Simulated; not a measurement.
# How the lattice of ThTi₂O₆ takes up heat

ThTi₂O₆, monoclinic, space group C2/m (No. 12), with a = 9.894 Å, b = 3.823 Å, c = 7.045 Å and β = 119.7°. The phonons behind the curve were computed with PBEsol by density-functional perturbation theory on 4 × 4 × 2 wavevectors (a plane-wave cutoff of 420 eV and 8 × 8 × 4 k-points), at the measured volume, which is larger than the one that the functional itself prefers (pressure −2.0 GPa).

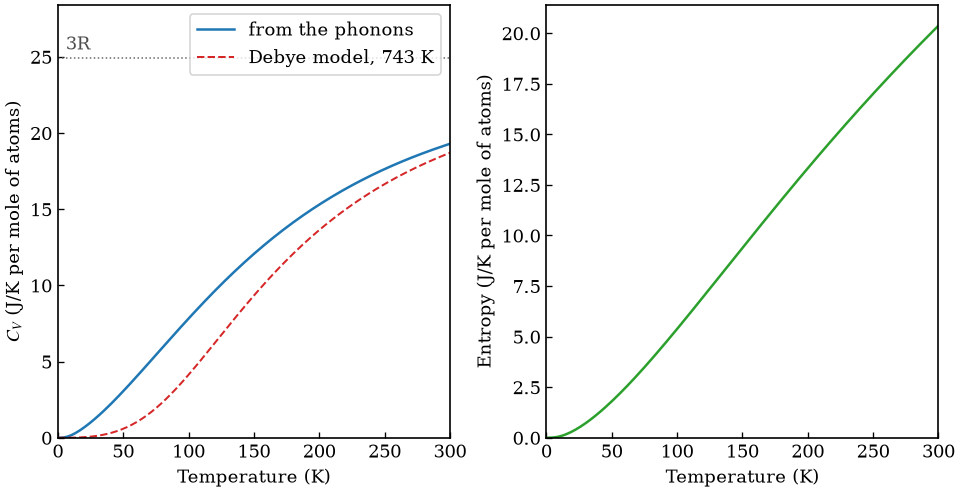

At 300 K the heat capacity is 19.3 J/K per mole of atoms, 77 % of the classical 3R = 24.9. It passes half of the classical value at 155 K. The highest phonon frequency is 787 cm⁻¹, which corresponds to 1133 K: far below that temperature the stiffest modes are hardly excited. The dashed line is a Debye model with 743 K, taken from the second moment of the spectrum. It departs most near 94 K, where it is 3.7 J/K lower than the sum over the computed modes. The vibrational entropy at 300 K is 20.3 J/K per mole of atoms. The calculation is harmonic and at constant volume, so a measured heat capacity at constant pressure lies somewhat higher at high temperature.

Cost of the run (DFPT phonons, PBEsol, ThTi2O6, 9 atoms, k-mesh 8×8×4, cutoff 420 eV, q-mesh 4×4×2): 23 s of wall time on 1 × NVIDIA GB200 with 16 threads of Arm Neoverse V2, shared host.
